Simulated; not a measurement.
# CH8S2Si2: reading failed and doubtful runs

3 inputs were typed for CH8S2Si2. Each is run as it stands; the log then has to tell whether the result can be used.

Program: an electronic-structure code, Gaussian basis. Level of theory: the settings change from run to run. These are calculated values, not measurements.

### 1 The relaxed structure

The geometry comes from an earlier relaxation with PBE0-D4 in a triple-zeta def2 set; it is a stationary point, not always the lowest conformer.

SMILES `[SiH3]C([SiH3])SS`, 13 atoms, charge 0, spin multiplicity 1.

Atoms are counted from 1 here; the program's logs count them from 0.

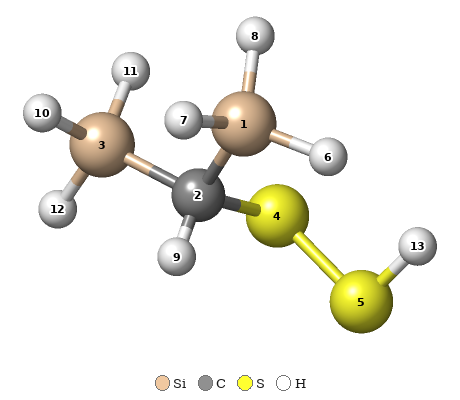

The structure; silicon light orange, carbon grey, sulfur yellow, hydrogen white; atoms are numbered from 1 in the order of the file.

### 2 Try 1

in.yaml

```yaml
crystal:
  periodic: [false, false, false]
  atoms:
    - {symbol: Si, position_ang: [-0.702143, -0.724551, 1.126294]}
    - {symbol: C, position_ang: [0.342981, 0.339850, -0.017862]}
    - {symbol: Si, position_ang: [1.615428, -0.684220, -0.966345]}
    - {symbol: S, position_ang: [-0.684597, 1.179830, -1.257346]}
    - {symbol: S, position_ang: [-1.624046, 2.677688, -0.243161]}
    - {symbol: H, position_ang: [-1.851225, 0.049746, 1.660991]}
    - {symbol: H, position_ang: [0.120714, -1.211844, 2.266038]}
    - {symbol: H, position_ang: [-1.214169, -1.888392, 0.357080]}
    - {symbol: H, position_ang: [0.904167, 1.093104, 0.545104]}
    - {symbol: H, position_ang: [2.321717, -1.567844, -0.002054]}
    - {symbol: H, position_ang: [0.923209, -1.520123, -1.979701]}
    - {symbol: H, position_ang: [2.592652, 0.206287, -1.641384]}
    - {symbol: H, position_ang: [-2.724388, 2.015770, 0.167147]}
basis:
  gaussian: {orbitals: def2-SVP}
hamiltonian: {xc: {name: HF}, dispersion: d4}
scf: {lower_state_search: full}
```

Run with:

```sh
$ dft run in.yaml --threads 4 --pin off --events-out ev --progress --plain --max-ram 10444MiB
```

What it wrote:

```text
Functional definition: HF
  name "HF"
  cite "Fock, Z. Phys. 61, 126 (1930) doi:10.1007/BF01340294"
  parent pbe
  exchange = exact_x
  correlation = 0
1211 factors; integrals over basis functions are off by at most 1.2e-3 eV
mean field evaluation 1: about -38501.2490 eV, gradient 2.2e1 eV
mean field evaluation 2: about -38501.2597 eV, gradient 2.2e1 eV
mean field evaluation 4: about -38503.3717 eV, gradient 3.5e0 eV
mean field evaluation 8: about -38503.4137 eV, gradient 1.4e-4 eV
mean field -38503.41366084 eV, -1414.9743534849 hartree, gradient 1.5e-5 eV, S^2 0.000000; 0 other end points of the search recorded, 0 dependent functions left out
reference -38503.41366084 eV, -1414.9743534849 hartree; 37, 37 occupied and 89, 89 virtual orbitals, 1211 factors
Total energy: -38504.75737720 eV, -1415.0237341501 hartree
```

Run time: 0.75 s. Hardware: 4 threads of Arm Neoverse V1, shared host.

The program accepted this input and the run converged.

### 3 Try 2

in.yaml

```yaml
crystal:
  periodic: [false, false, false]
  atoms:
    - {symbol: Si, position_ang: [-0.702143, -0.724551, 1.126294]}
    - {symbol: C, position_ang: [0.342981, 0.339850, -0.017862]}
    - {symbol: Si, position_ang: [1.615428, -0.684220, -0.966345]}
    - {symbol: S, position_ang: [-0.684597, 1.179830, -1.257346]}
    - {symbol: S, position_ang: [-1.624046, 2.677688, -0.243161]}
    - {symbol: H, position_ang: [-1.851225, 0.049746, 1.660991]}
    - {symbol: H, position_ang: [0.120714, -1.211844, 2.266038]}
    - {symbol: H, position_ang: [-1.214169, -1.888392, 0.357080]}
    - {symbol: H, position_ang: [0.904167, 1.093104, 0.545104]}
    - {symbol: H, position_ang: [2.321717, -1.567844, -0.002054]}
    - {symbol: H, position_ang: [0.923209, -1.520123, -1.979701]}
    - {symbol: H, position_ang: [2.592652, 0.206287, -1.641384]}
    - {symbol: H, position_ang: [-2.724388, 2.015770, 0.167147]}
basis:
  gaussian: {orbitals: def2-mTZVP}
hamiltonian: {xc: {name: SVWN5}}
scf: {max_iter: 3}
```

The command is unchanged.

What it wrote:

```text
Error: invalid value for `basis.gaussian`: such a run doesn't read scf.max_iter; remove what it names
```

It took 0.05 s on 4 threads of Arm Neoverse V1, shared host.

**Diagnosis.** The program refused the input. The input holds a key that doesn't belong there. Cure: remove the key, or spell it as the input reference has it.

### 4 Try 3

in.yaml

```yaml
crystal:
  periodic: [false, false, false]
  atoms:
    - {symbol: Si, position_ang: [-0.702143, -0.724551, 1.126294]}
    - {symbol: C, position_ang: [0.342981, 0.339850, -0.017862]}
    - {symbol: Si, position_ang: [1.615428, -0.684220, -0.966345]}
    - {symbol: S, position_ang: [-0.684597, 1.179830, -1.257346]}
    - {symbol: S, position_ang: [-1.624046, 2.677688, -0.243161]}
    - {symbol: H, position_ang: [-1.851225, 0.049746, 1.660991]}
    - {symbol: H, position_ang: [0.120714, -1.211844, 2.266038]}
    - {symbol: H, position_ang: [-1.214169, -1.888392, 0.357080]}
    - {symbol: H, position_ang: [0.904167, 1.093104, 0.545104]}
    - {symbol: H, position_ang: [2.321717, -1.567844, -0.002054]}
    - {symbol: H, position_ang: [0.923209, -1.520123, -1.979701]}
    - {symbol: H, position_ang: [2.592652, 0.206287, -1.641384]}
    - {symbol: H, position_ang: [-2.724388, 2.015770, 0.167147]}
basis:
  gaussian: {orbitals: "6-31++G**", fitting: {mean_field: cc-pVTZ-jkfit}}
magnetization: {spin_polarized: true, initial_magnetization: 8}
hamiltonian: {xc: {name: PBE-QIDH}}
output: {forces: true}
```

Same command.

What it wrote (excerpt; [...] marks lines left out):

```text
Functional definition: PBE-QIDH
  name "PBE-QIDH"
  cite "Brémond, Sancho-García, Pérez-Jiménez & Adamo, J. Chem. Phys. 141, 031101 (2014) doi:10.1063/1.4890314"
  cite "Perdew, Burke & Ernzerhof, Phys. Rev. Lett. 77, 3865 (1996) doi:10.1103/PhysRevLett.77.3865"
[...]
803 factors; integrals over basis functions are off by at most 2.5e-1 eV
[...]
mean field -38534.45361222 eV, -1416.1150506583 hartree, gradient 3.1e-6 eV, S^2 20.025291; 6 other end points of the search recorded, 0 dependent functions left out
21 core orbitals not correlated: weight in the atoms' cores, before any rotation towards them, 1.000 or more for the frozen orbitals, at most 0.000 for the correlated occupied ones
reference -38534.45363880 eV, -1416.1150516350 hartree; 20, 12 occupied and 118, 126 virtual orbitals, 803 factors
second order -17.64757259 eV of doubles, -0.00000000 eV of singles
[...]
Atom 3 at    -0.684597     1.179830    -1.257346 Å, force    -0.800052    -2.346936    -9.172096 eV/Å
Atom 4 at    -1.624046     2.677688    -0.243161 Å, force     0.568046     9.213881     2.766190 eV/Å
Atom 5 at    -1.851225     0.049746     1.660991 Å, force    -0.346967     0.763412    -0.160211 eV/Å
Atom 6 at     0.120714    -1.211844     2.266038 Å, force    -0.037668     0.226342     0.003805 eV/Å
Atom 7 at    -1.214169    -1.888392     0.357080 Å, force     0.003182     0.312079     0.039481 eV/Å
Atom 8 at     0.904167     1.093104     0.545104 Å, force     0.349369     0.340022     0.082444 eV/Å
Atom 9 at     2.321717    -1.567844    -0.002054 Å, force    -0.196130     0.226978     0.066405 eV/Å
Atom 10 at     0.923209    -1.520123    -1.979701 Å, force    -0.230154     0.267758     0.265107 eV/Å
Atom 11 at     2.592652     0.206287    -1.641384 Å, force    -0.306321     0.542031     0.224425 eV/Å
Atom 12 at    -2.724388     2.015770     0.167147 Å, force    -4.397549    -2.909186     1.276953 eV/Å
Dipole moment:     0.127934    -0.087923    -0.199167 e Å
```

It took 32 s on 4 threads of Arm Neoverse V1, shared host; peak memory 0.88 GiB.

Diagnosis: The run converged, but a converged run isn't a right one. The spin is set far too high for this molecule. It asks for 8 unpaired electrons; the ground state has 0. Its energy belongs to an excited spin state, not the ground state. To mend it, set initial_magnetization back to that of the ground state.

### 5 Summary

| try | level | ended | cause | time |
| --- | --- | --- | --- | --- |
| 1 | HF/def2-SVP | converged |  | 0.75 s |
| 2 | SVWN5/def2-mTZVP | refused | the input holds a key that doesn't belong there | 0.05 s |
| 3 | PBE-QIDH/6-31++G** | converged | the spin is set far too high for this molecule | 32 s |

In words: 2 converged, 1 refused. A refusal costs next to no computing time. The dangerous case is the input that converges on a wrong geometry, charge, spin, basis or grid: often only a look at the input shows it.
